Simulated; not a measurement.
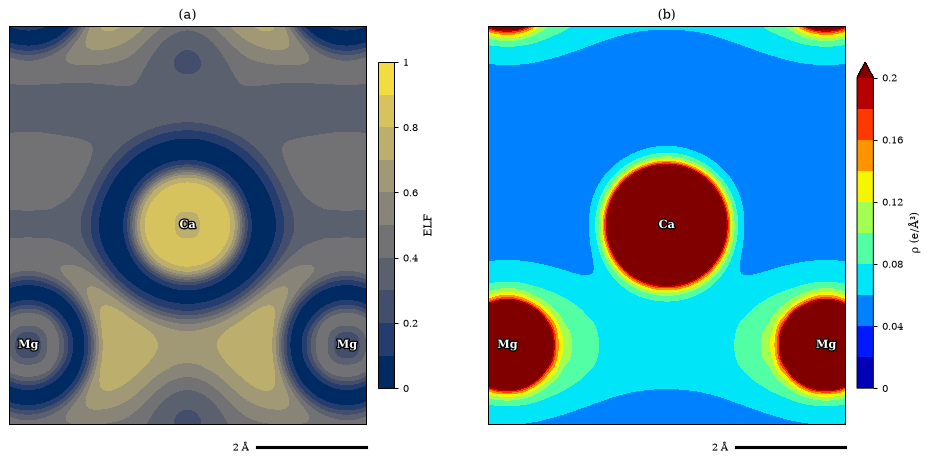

Figure 1: CaMg. (a) electron localisation function; (b) valence charge density (pseudo) on the (110) plane of the conventional cell.

Space group P-6m2; a structure from a database of computed crystals, not necessarily the ambient phase.

These are results of an electronic-structure code, DFT PBE, scalar-relativistic, plane waves, PAW, not measurements.

The density is the valence pseudo-density of a PAW calculation; it isn't the true density close to the nuclei.

```yaml
crystal:
  lattice:
    - [3.80690, 0.00000, 0.00000]
    - [-1.90345, 3.29687, 0.00000]
    - [0.00000, 0.00000, 5.84480]
  atoms:
    - { symbol: Ca, position: [0.00000, 0.00000, 0.50000] }
    - { symbol: Mg, position: [0.66667, 0.33333, 0.00000] }
```

Question: Read the bonding off the picture.

Answer: Atoms in the plane: Ca and Mg. Ca–Mg (3.66 Å): the density is about 0.06 e/Å³ at the midpoint; the ELF peaks at about 0.65 between the atoms. Between the atoms the lowest density in this plane is 0.04 e/Å³. The features right at Ca lie inside the PAW spheres, where the map follows smoothed inner orbitals and isn't to be read closely.

Question: Does the calculation give a band gap?

Answer: It is gapless in this calculation (a metal or semimetal).

Run time: the PBE single point behind this (2 atoms in its input) took 42 s of wall time on one thread of Arm Neoverse N1, with a peak memory of 0.47 GiB. The command was `dft run input.yaml --threads 1 --pin off --max-ram 2048MiB --backend cpu --events-out ev --progress --plain --runs-dir out`. The host was shared, so the time is rough. The program was a development build.
